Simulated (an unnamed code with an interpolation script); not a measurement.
# Density of states of NH₄Br: LDA and G₀W₀

NH₄Br (space group P4/nmm, No. 129); a = 5.826 Å and c = 4.136 Å. LDA levels and G₀W₀ quasiparticle levels, both computed with an electronic-structure code and interpolated to a dense mesh through Wannier functions; each level is drawn as a Gaussian (σ = 0.21 eV), and only the bands next to the gap are shown, the empty ones as far up as the interpolation can be trusted.

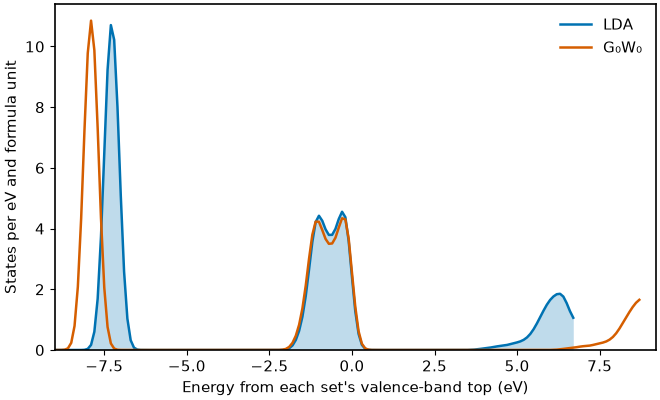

The quasiparticle correction widens the gap from 3.75 to 6.26 eV. Basis and mesh are finite, so the G₀W₀ gap isn't fully converged. It also depends on the LDA levels that it starts from.

Measured cost of this study's runs, whether or not they are used above (LDA, H4BrN, 12 atoms, k-mesh 4×4×4, cutoff 420 eV), all on 1 × NVIDIA H100 80GB HBM3 (shared by up to 6 runs) with 2 threads of AMD EPYC 7R13 (Zen 3), shared host:

| run | empty bands | screening cutoff | frequencies | wall time |
| --- | --- | --- | --- | --- |
| SCF and Wannier overlaps | – | – | – | 18 s |
| G0W0 | 585 | 150 eV | contour deformation | 74 s |
